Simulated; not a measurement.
**LaHg: elastic-constant calculation**

LaHg (Pm-3m, 2 atoms in the cell), computed with DFT, PBEsol, PAW with the program's default frozen-core files, scalar-relativistic; elastic constants from stresses of strained cells, no spin polarisation.

The structure derives from an entry of the Crystallography Open Database. It belongs to a series of runs on one base structure; here: under 1 GPa.

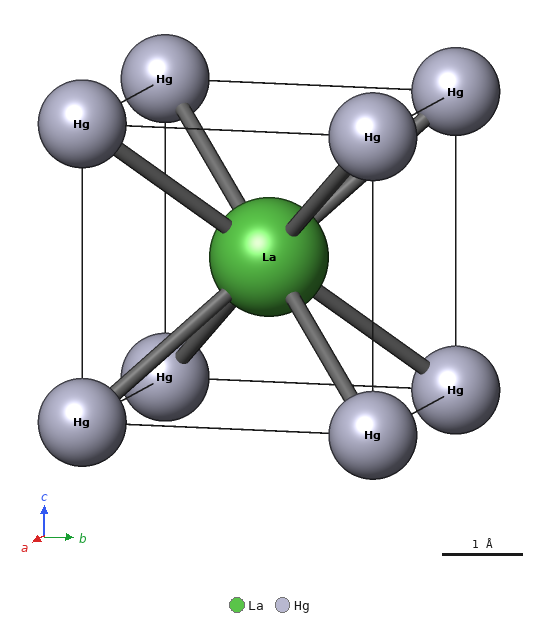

*The input geometry (ball-and-stick view of the cell of the calculation, seen slightly off an axis).*

Input file
```yaml
crystal:
  lattice:
    - [3.81860299565, 0.0, 0.0]
    - [0.0, 3.81860299565, 0.0]
    - [0.0, 0.0, 3.81860299565]
  atoms:
    - { symbol: La, position: [0.5, 0.5, 0.5] }
    - { symbol: Hg, position: [0.0, 0.0, 0.0] }
kpoints:
  mp_grid: { grid: [12, 12, 12] }
scf:
  occupations: { method: fermi_dirac, width: 0.1 }
hamiltonian:
  xc: pbesol
  pseudopotentials: { kind: paw }
elastic:
  mode: relaxed_ion
  stencil: two_point
  amplitude: 0.005
```

Run as:
```bash
dft run input.yaml --threads 1 --pin off --max-ram 3072MiB --backend cpu --events-out ev --progress --plain --runs-dir out
```

Output
```
Engine: dft, x86_64-unknown-linux-gnu
Pseudopotentials: kind: paw
Pseudopotential: La, paw, valence charge 11, recommended cutoff 420 eV (normal), La.paw
Pseudopotential: Hg, paw, valence charge 20, recommended cutoff 420 eV (normal), Hg.paw
Functional definition: PBEsol
  exchange = pbesol_x
  correlation = pbesol_c
Crystal: 2 atoms, lattice volume = 55.682 Å³
Basis set: ecut = 420 eV, 1045 PW (Γ), exchange–correlation on 54×54×54 points (8 copies of the dense FFT grid, shifted against one another)
Bands: 20, of which v1, the nominal top of the filled ones, is band 16 counted from 1 (15 counted from 0)
Symmetry: 48 space group operations
Space group: Pm-3m (ITA 221), of the structure as read, at distance tolerance 3.8e-5 Å
k-points: 84 of 1728
Non-local potential: La, projectors of the file, l = 0: 3, l = 1: 2, l = 2: 2, l = 3: 3
Non-local potential: Hg, projectors of the file, l = 0: 3, l = 1: 2, l = 2: 2, l = 3: 1
PAW form: soft (Blöchl's): semilocal exchange-correlation on the pseudo side does not see the compensation charge
PAW frozen core: La, regenerated for the run's functional, and the local potential with it (the file was generated under x = pbe(κ = 0.804, μ = 0.2195149727645171), c = pbe(β = 0.06672455060314922))
PAW frozen core: Hg, regenerated for the run's functional, and the local potential with it (the file was generated under x = pbe(κ = 0.804, μ = 0.2195149727645171), c = pbe(β = 0.06672455060314922))
PAW one-centre angular grid: La, 590 points (default); XC on 64 Gauss nodes
PAW one-centre angular grid: Hg, 590 points (default); XC on 64 Gauss nodes
Initial density: superposition of atomic densities (neutral atoms: chi_scale 0, normalization atom), corrected by the library's trained network
Initial wavefunctions: pseudopotential atomic-orbital guess
Functional: x = pbesol(κ = 0.804, μ = 0.12345679012345678), c = pbesol(β = 0.046)
SCF iter   1: F=—  HF=-19830.419327 eV  |F-HF|=—  |Δ(HF+E_count)|=         —  Δρ=2.79e-3  dr2=3.09e-3  ethr=1.77e-3  ⟨swp⟩=4.0  Hψ=6745  notcnv=0
preconditioner: auto → Kerker (q_TF=auto, 2.475 Å⁻¹)  [metal: Δε(μ)=0.004 eV  Ē_g=10.051 eV  σ=0.100 eV  W_gap=0.01  n_scr=18 (ndim 8)  ℏωp=22.8 eV  f_vac=0.000  D(μ)=2.53/eV (n_scr^D=26)]
SCF iter   2: F=—  HF=-19830.418364 eV  |F-HF|=—  |Δ(HF+E_count)|=   9.63e-4  Δρ=1.36e-3  dr2=7.29e-4  ethr=9.95e-6  ⟨swp⟩=2.8  Hψ=3592  notcnv=0
SCF iter   3: F=—  HF=-19830.418182 eV  |F-HF|=—  |Δ(HF+E_count)|=   1.82e-4  Δρ=3.58e-4  dr2=8.05e-5  ethr=2.35e-6  ⟨swp⟩=2.2  Hψ=2499  notcnv=0
SCF iter   4: F=—  HF=-19830.418150 eV  |F-HF|=—  |Δ(HF+E_count)|=   3.23e-5  Δρ=6.21e-5  dr2=2.04e-6  ethr=2.60e-7  ⟨swp⟩=2.1  Hψ=2736  notcnv=0
SCF iter   5: F=—  HF=-19830.418150 eV  |F-HF|=—  |Δ(HF+E_count)|=   5.16e-8  Δρ=1.29e-5  dr2=1.04e-7  ethr=6.59e-9  ⟨swp⟩=2.0  Hψ=2998  notcnv=0
SCF iter   6: F=—  HF=-19830.418150 eV  |F-HF|=—  |Δ(HF+E_count)|=   2.01e-9  Δρ=3.03e-6  dr2=3.65e-9  ethr=3.35e-10  ⟨swp⟩=2.0  Hψ=2915  notcnv=0
SCF iter   7: F=—  HF=-19830.418150 eV  |F-HF|=—  |Δ(HF+E_count)|=  2.91e-11  Δρ=4.09e-7  dr2=1.26e-10  ethr=1.18e-11  ⟨swp⟩=2.2  Hψ=2869  notcnv=0
SCF iter   8: F=—  HF=-19830.418150 eV  |F-HF|=—  |Δ(HF+E_count)|=  7.28e-12  Δρ=9.93e-8  dr2=5.88e-12  ethr=4.06e-13 (applied; sched 1.00e-12)  ⟨swp⟩=2.1  Hψ=3058  notcnv=0
SCF iter   9: F=—  HF=-19830.418150 eV  |F-HF|=—  |Δ(HF+E_count)|=  3.64e-12  Δρ=2.14e-8  dr2=2.14e-13  ethr=1.90e-14 (applied; sched 1.00e-12)  ⟨swp⟩=2.3  Hψ=3013  notcnv=0
SCF iter  10: F=-19830.418150 eV  HF=-19830.418150 eV  |F-HF|=0.00e0  |Δ(HF+E_count)|=  7.28e-12  Δρ=5.30e-9  dr2=1.46e-14  ethr=1.00e-12  ⟨swp⟩=4.8  Hψ=6144  notcnv=0
SCF 1 converged in 10 iterations: F = -19830.418150 eV  dr2 = 1.46e-14
  greatest PAW one-centre occupation: 1.000 electrons in one spin orbital (limit 2), on the Hg atom at site 1 (counted from 0), in its partial waves of l = 0
Crystal: 2 atoms, lattice volume = 55.403 Å³
Symmetry: 16 space group operations
k-points: 196 of 1728
Initial density: handed on by an earlier stage of this run
Initial wavefunctions: those handed on with the density
iter 1 solved again at ethr=1.83e-6 eV; its pass at ethr=3.10e-3 eV (dr2=5.66e-4 eV) is discarded
SCF iter   1: F=—  HF=-19830.416286 eV  |F-HF|=—  |Δ(HF+E_count)|=         —  Δρ=6.35e-4  dr2=5.31e-4  ethr=1.83e-6  ⟨swp⟩=2.2  Hψ=26059  notcnv=0
preconditioner: auto → Kerker (q_TF=auto, 2.477 Å⁻¹)  [metal: Δε(μ)=0.003 eV  Ē_g=10.062 eV  σ=0.100 eV  W_gap=0.01  n_scr=18 (ndim 8)  ℏωp=22.9 eV  f_vac=0.000  D(μ)=2.51/eV (n_scr^D=26)]
SCF iter   2: F=—  HF=-19830.416169 eV  |F-HF|=—  |Δ(HF+E_count)|=   1.17e-4  Δρ=3.34e-4  dr2=1.58e-4  ethr=1.71e-6  ⟨swp⟩=2.2  Hψ=6056  notcnv=0
SCF iter   3: F=—  HF=-19830.416120 eV  |F-HF|=—  |Δ(HF+E_count)|=   4.84e-5  Δρ=8.13e-5  dr2=9.45e-6  ethr=5.09e-7  ⟨swp⟩=2.4  Hψ=5960  notcnv=0
SCF iter   4: F=—  HF=-19830.416110 eV  |F-HF|=—  |Δ(HF+E_count)|=   1.05e-5  Δρ=2.22e-5  dr2=3.49e-7  ethr=3.05e-8  ⟨swp⟩=2.2  Hψ=6038  notcnv=0
SCF iter   5: F=—  HF=-19830.416110 eV  |F-HF|=—  |Δ(HF+E_count)|=   7.59e-7  Δρ=6.76e-6  dr2=2.40e-8  ethr=1.13e-9  ⟨swp⟩=2.1  Hψ=6534  notcnv=0
SCF iter   6: F=—  HF=-19830.416110 eV  |F-HF|=—  |Δ(HF+E_count)|=   3.93e-9  Δρ=1.19e-6  dr2=1.19e-9  ethr=7.75e-11  ⟨swp⟩=2.1  Hψ=6749  notcnv=0
SCF iter   7: F=—  HF=-19830.416110 eV  |F-HF|=—  |Δ(HF+E_count)|=  1.38e-10  Δρ=3.82e-7  dr2=1.07e-10  ethr=3.84e-12  ⟨swp⟩=2.1  Hψ=6432  notcnv=0
SCF iter   8: F=—  HF=-19830.416110 eV  |F-HF|=—  |Δ(HF+E_count)|=  7.28e-12  Δρ=6.61e-8  dr2=2.24e-12  ethr=3.44e-13 (applied; sched 1.00e-12)  ⟨swp⟩=2.0  Hψ=6083  notcnv=0
SCF iter   9: F=-19830.416110 eV  HF=-19830.416110 eV  |F-HF|=0.00e0  |Δ(HF+E_count)|=    0.00e0  Δρ=1.19e-8  dr2=8.21e-14  ethr=1.00e-12  ⟨swp⟩=4.4  Hψ=18331  notcnv=0
SCF 2 converged in 9 iterations: F = -19830.416110 eV  dr2 = 8.21e-14
Crystal: 2 atoms, lattice volume = 55.960 Å³
Basis set: ecut = 420 eV, 1061 PW (Γ), exchange–correlation on 54×54×54 points (8 copies of the dense FFT grid, shifted against one another)
iter 1 solved again at ethr=1.04e-9 eV; its pass at ethr=3.10e-3 eV (dr2=3.21e-7 eV) is discarded
SCF iter   1: F=—  HF=-19830.419556 eV  |F-HF|=—  |Δ(HF+E_count)|=         —  Δρ=1.31e-4  dr2=3.28e-7  ethr=1.04e-9  ⟨swp⟩=2.3  Hψ=25536  notcnv=0
preconditioner: auto → Kerker (q_TF=auto, 2.473 Å⁻¹)  [metal: Δε(μ)=0.004 eV  Ē_g=10.064 eV  σ=0.100 eV  W_gap=0.01  n_scr=18 (ndim 8)  ℏωp=22.7 eV  f_vac=0.000  D(μ)=2.54/eV (n_scr^D=26)]
SCF iter   2: F=—  HF=-19830.419546 eV  |F-HF|=—  |Δ(HF+E_count)|=   9.59e-6  Δρ=6.63e-5  dr2=1.11e-7  ethr=1.04e-9  ⟨swp⟩=1.0  Hψ=3920  notcnv=0
SCF iter   3: F=—  HF=-19830.419546 eV  |F-HF|=—  |Δ(HF+E_count)|=   1.02e-7  Δρ=3.36e-6  dr2=3.51e-9  ethr=3.58e-10  ⟨swp⟩=1.7  Hψ=4729  notcnv=0
SCF iter   4: F=—  HF=-19830.419546 eV  |F-HF|=—  |Δ(HF+E_count)|=  7.75e-10  Δρ=3.97e-7  dr2=1.12e-10  ethr=1.13e-11  ⟨swp⟩=2.1  Hψ=6423  notcnv=0
SCF iter   5: F=—  HF=-19830.419546 eV  |F-HF|=—  |Δ(HF+E_count)|=  1.82e-11  Δρ=1.14e-7  dr2=5.38e-12  ethr=3.62e-13 (applied; sched 1.00e-12)  ⟨swp⟩=2.3  Hψ=6963  notcnv=0
SCF iter   6: F=—  HF=-19830.419546 eV  |F-HF|=—  |Δ(HF+E_count)|=  7.28e-12  Δρ=3.19e-8  dr2=6.39e-13  ethr=1.74e-14 (applied; sched 1.00e-12)  ⟨swp⟩=2.1  Hψ=6881  notcnv=0
SCF iter   7: F=-19830.419546 eV  HF=-19830.419546 eV  |F-HF|=7.28e-12  |Δ(HF+E_count)|=  3.64e-12  Δρ=8.17e-9  dr2=4.14e-14  ethr=1.00e-12  ⟨swp⟩=5.1  Hψ=14769  notcnv=0
SCF 3 converged in 7 iterations: F = -19830.419546 eV  dr2 = 4.14e-14
Crystal: 2 atoms, lattice volume = 55.681 Å³
Symmetry: 8 space group operations
k-points: 301 of 1728
iter 1 solved again at ethr=2.06e-7 eV; its pass at ethr=3.10e-3 eV (dr2=6.39e-5 eV) is discarded
SCF iter   1: F=—  HF=-19830.418037 eV  |F-HF|=—  |Δ(HF+E_count)|=         —  Δρ=1.45e-4  dr2=6.22e-6  ethr=2.06e-7  ⟨swp⟩=3.0  Hψ=41622  notcnv=0
preconditioner: auto → Kerker (q_TF=auto, 2.475 Å⁻¹)  [metal: Δε(μ)=0.002 eV  Ē_g=10.061 eV  σ=0.100 eV  W_gap=0.00  n_scr=18 (ndim 8)  ℏωp=22.8 eV  f_vac=0.000  D(μ)=2.53/eV (n_scr^D=26)]
SCF iter   2: F=—  HF=-19830.418024 eV  |F-HF|=—  |Δ(HF+E_count)|=   1.26e-5  Δρ=8.76e-5  dr2=2.39e-6  ethr=2.01e-8  ⟨swp⟩=1.8  Hψ=7410  notcnv=0
SCF iter   3: F=—  HF=-19830.418028 eV  |F-HF|=—  |Δ(HF+E_count)|=   3.24e-6  Δρ=9.06e-6  dr2=3.38e-8  ethr=7.72e-9  ⟨swp⟩=2.4  Hψ=10143  notcnv=0
SCF iter   4: F=—  HF=-19830.418028 eV  |F-HF|=—  |Δ(HF+E_count)|=   4.29e-9  Δρ=1.38e-6  dr2=9.67e-10  ethr=1.09e-10  ⟨swp⟩=2.1  Hψ=10678  notcnv=0
SCF iter   5: F=—  HF=-19830.418028 eV  |F-HF|=—  |Δ(HF+E_count)|=  2.33e-10  Δρ=3.92e-7  dr2=9.16e-11  ethr=3.12e-12  ⟨swp⟩=2.5  Hψ=10409  notcnv=0
SCF iter   6: F=—  HF=-19830.418028 eV  |F-HF|=—  |Δ(HF+E_count)|=  1.82e-11  Δρ=9.85e-8  dr2=3.65e-12  ethr=2.96e-13 (applied; sched 1.00e-12)  ⟨swp⟩=2.3  Hψ=10111  notcnv=0
SCF iter   7: F=—  HF=-19830.418028 eV  |F-HF|=—  |Δ(HF+E_count)|=    0.00e0  Δρ=2.57e-8  dr2=2.43e-13  ethr=1.18e-14 (applied; sched 1.00e-12)  ⟨swp⟩=2.0  Hψ=10637  notcnv=0
SCF iter   8: F=-19830.418028 eV  HF=-19830.418028 eV  |F-HF|=7.28e-12  |Δ(HF+E_count)|=  7.28e-12  Δρ=3.12e-9  dr2=3.19e-15  ethr=1.00e-12  ⟨swp⟩=5.2  Hψ=22662  notcnv=0
SCF 4 converged in 8 iterations: F = -19830.418028 eV  dr2 = 3.19e-15
iter 1 solved again at ethr=6.02e-11 eV; its pass at ethr=3.10e-3 eV (dr2=1.87e-8 eV) is discarded
SCF iter   1: F=—  HF=-19830.418037 eV  |F-HF|=—  |Δ(HF+E_count)|=         —  Δρ=3.28e-5  dr2=2.01e-8  ethr=6.02e-11  ⟨swp⟩=3.0  Hψ=42611  notcnv=0
SCF iter   2: F=—  HF=-19830.418028 eV  |F-HF|=—  |Δ(HF+E_count)|=   9.10e-6  Δρ=1.67e-5  dr2=5.68e-9  ethr=6.02e-11  ⟨swp⟩=2.1  Hψ=8949  notcnv=0
SCF iter   3: F=—  HF=-19830.418028 eV  |F-HF|=—  |Δ(HF+E_count)|=   4.85e-8  Δρ=6.19e-7  dr2=2.16e-10  ethr=1.83e-11  ⟨swp⟩=1.2  Hψ=6212  notcnv=0
SCF iter   4: F=—  HF=-19830.418028 eV  |F-HF|=—  |Δ(HF+E_count)|=  1.09e-11  Δρ=3.18e-7  dr2=3.21e-11  ethr=6.98e-13 (applied; sched 1.00e-12)  ⟨swp⟩=2.3  Hψ=8816  notcnv=0
SCF iter   5: F=—  HF=-19830.418028 eV  |F-HF|=—  |Δ(HF+E_count)|=  7.28e-12  Δρ=4.85e-8  dr2=7.27e-13  ethr=1.04e-13 (applied; sched 1.00e-12)  ⟨swp⟩=2.4  Hψ=9677  notcnv=0
SCF iter   6: F=-19830.418028 eV  HF=-19830.418028 eV  |F-HF|=0.00e0  |Δ(HF+E_count)|=    0.00e0  Δρ=9.29e-9  dr2=4.02e-14  ethr=1.00e-12  ⟨swp⟩=6.1  Hψ=24085  notcnv=0
SCF 5 converged in 6 iterations: F = -19830.418028 eV  dr2 = 4.02e-14
SCF converged after 10 iterations
Free energy (F): -19830.418150 eV
Harris-Foulkes:  -19830.418150 eV  (|F-HF|=0.00e0)
Internal energy: -19830.338259 eV  (E = F + TS)
E sigma→0 (E₀):  -19830.378204 eV
Entropy (-TS):   -0.079891 eV (-39.946 meV/atom)
Fermi energy:    14.018992 eV
--- Per-component energies (eV) ---
  E_band       = -430.668901
  E_kinetic    = 797.742989
  E_local      = -3238.984977  (includes V_loc(G=0)·N_el)
  E_nonlocal   = 170.762752
  E_hartree    = 1379.151634
  E_xc         = -358.762134
  E_vxc        = -410.887372  (∫ρ·V_xc dr)
  E_paw        = -15128.312482  (= ΣΔE_a)
  E_vpaw       = -507.606424  (= ΣTr[D̂ρ^β])
  E_aug_tail   = 0.000863  (compensation charges beyond the density's cutoff)
  E_ewald      = -3452.435064
  E_core_change = 0.498161  (= ΣΔE_core)
  E_smearing   = -0.079891  (= −TS)
  E_closure    = 0.000000  (closes the sum)
  Σ components = -19830.418150   (vs F -19830.418150, Δ=0.00e0)
--- Forces (eV/Å), atoms counted from 1 ---
  atom   1  La     0.00000000     0.00000000    -0.00000000
  atom   2  Hg     0.00000000    -0.00000000     0.00000000
  max |Σ_I F_I| component: 1.05e-30 eV/Å
--- Stress (GPa, compression-positive) ---
        0.987732       0.000000       0.000000
        0.000000       0.987732       0.000000
        0.000000       0.000000       0.987732
  P = ⅓ Tr σ = 0.9877 GPa (9.877 kbar)
--- Band table (eV; the first three rows and the last of 84) ---
  k-point 0: bands = ["-101.4313", "-49.7902", "-49.7902", "-49.7902", "-18.9589", "-2.3668", "-2.3668", "-2.3668", "6.3530", "6.3530", "6.8195", "6.8195", "6.8195", "6.8808", "13.9761", "13.9761", "15.5331", "15.5331", "15.5331", "15.6425"]
  k-point 1: bands = ["-101.4313", "-49.7903", "-49.7902", "-49.7902", "-18.9550", "-2.4239", "-2.3637", "-2.3637", "6.3614", "6.3895", "6.8190", "6.8190", "6.8221", "6.9952", "13.9654", "14.0144", "15.4663", "15.5227", "15.5227", "15.6377"]
  k-point 2: bands = ["-101.4313", "-49.7906", "-49.7902", "-49.7902", "-18.9444", "-2.5754", "-2.3554", "-2.3554", "6.3845", "6.4884", "6.8178", "6.8178", "6.8294", "7.3232", "13.9353", "13.9905", "15.3128", "15.4797", "15.4797", "15.6245"]
  k-point 83: bands = ["-101.4312", "-49.7915", "-49.7915", "-49.7915", "-18.7949", "-2.9034", "-2.9034", "-2.9034", "6.7917", "6.7917", "6.7917", "7.1869", "7.1869", "11.2400", "11.7761", "11.7761", "11.7761", "15.6811", "15.6811", "15.6811"]
--- Elastic constants: 2 strain directions × 2 members + reference (group order 48) ---
  dense FFT box of the reference and of every strained cell: 27×27×27
  strains applied: 11, 23; error gains: componentwise 1.00 (the most a stress slope's error grows in a printed constant), spectral 1.73 (1 for all six strains in a standard setting)
  C = ∂σ_k/∂η_j (tension-positive GPa; Voigt order 11 22 33 23 13 12):
        73.865     55.940     55.940     -0.000     -0.000     -0.000
        55.940     73.865     55.940     -0.000     -0.000     -0.000
        55.940     55.940     73.865     -0.000     -0.000     -0.000
        -0.000      0.000      0.000     27.695     -0.000     -0.000
         0.000      0.000     -0.000      0.000     27.695      0.000
        -0.000      0.000     -0.000      0.000      0.000     27.695
  reference stress σ⁰ (GPa):     -0.988     -0.988     -0.988     -0.000     -0.000     -0.000
  C* (energy form; C + prestress term) asymmetry max|C*_kj − C*_jk| = 7.105e-15 GPa — a small one proves nothing (zero by symmetry where the batch's group is 432, −43m or m−3m); a large one is finite-difference/SCF noise where every solve meets its electron count
  moduli (Voigt/Reuss/Hill, GPa): K = 61.91/61.91/61.91   G = 20.20/15.08/17.64   E = 48.34   ν = 0.370
  mechanically stable: yes (min eigenvalue of sym C = 17.93 GPa)
  strain η (Voigt 11):  stress-route row diagonal C_11 = 73.87 GPa, energy-path curvature d²(F+E_count+ΔE)/dδ²/Ω₀ = 73.86 GPa
         δ    σ_11 (GPa)             F (eV)   n_scf  n_hpsi   n_pw
    -5.000e-3      -1.3603      -19830.4161104       9   92426   1108   relax 0 steps, max|allowed force component| 1.58e-30 eV/Å
     5.000e-3      -0.6216      -19830.4195464       7   73427   1108   relax 0 steps, max|allowed force component| 1.18e-30 eV/Å
  strain η (Voigt 23):  stress-route row diagonal C_44 = 27.69 GPa, energy-path curvature d²(F+E_count+ΔE)/dδ²/Ω₀ = 28.19 GPa
         δ    σ_23 (GPa)             F (eV)   n_scf  n_hpsi   n_pw
    -5.000e-3      -0.1385      -19830.4180276       8  130016   1108   relax 0 steps, max|allowed force component| 1.26e-29 eV/Å
     5.000e-3       0.1385      -19830.4180276       6  106726   1108   relax 0 steps, max|allowed force component| 5.52e-30 eV/Å
```

File elastic.tsv
```
# convention: tension-positive GPa; Voigt order 11 22 33 23 13 12; engineering shear strains; stresses and constants hold the Pulay correction, whose part of sigma0, of c and of each member's stress the lines and columns named pulay_correction_..._gpa give (of
# sigma0_gpa = -9.8773227885e-1 -9.8773227885e-1 -9.8773227885e-1 -4.6322223661e-17 -0.0000000000e0 -0.0000000000e0
# pulay_correction_sigma0_gpa = -2.0013835407e-2 -2.0013835407e-2 -2.0013835407e-2 -0.0000000000e0 -0.0000000000e0 -0.0000000000e0
# c_energy_asymmetry_gpa = 7.1054273576e-15
# group_order = 48
# error_gain_componentwise = 1.0000000000e0	error_gain_spectral = 1.7320508076e0
# k_voigt_gpa = 6.1914788570e1	k_reuss_gpa = 6.1914788570e1	k_hill_gpa = 6.1914788570e1
# g_voigt_gpa = 2.0202129832e1	g_reuss_gpa = 1.5084491314e1	g_hill_gpa = 1.7643310573e1
# youngs_gpa = 4.8338408570e1	poisson = 3.6987920634e-1
# min_eigenvalue_gpa = 1.7925692025e1	stable = true
# k	c_k1_gpa	c_k2_gpa	c_k3_gpa	c_k4_gpa	c_k5_gpa	c_k6_gpa	c_energy_k1_gpa	c_energy_k2_gpa	c_energy_k3_gpa	c_energy_k4_gpa	c_energy_k5_gpa	c_energy_k6_gpa	pulay_correction_c_k1_gpa	pulay_correction_c_k2_gpa	pulay_correction_c_k3_gpa	pulay_correction_c_k4_gpa	pu
```

Results in brief

| quantity | value |
| --- | --- |
| outcome | converged |
| space group (tolerance 0.01 Å) | Pm-3m (221) |
| electrons treated | 31 |
| free energy | −19830.4182 eV |
| Fermi energy | 14.019 eV |
| pressure | 0.99 GPa |
| largest force (length of the vector) | under 0.001 eV/Å |
| hardware | 1 thread of Intel Xeon (Sapphire Rapids), 64 GiB of memory available, shared host |
| wall time | 49 s |
| peak memory | 0.62 GiB |

Spin–orbit coupling is left out, which matters for Hg.
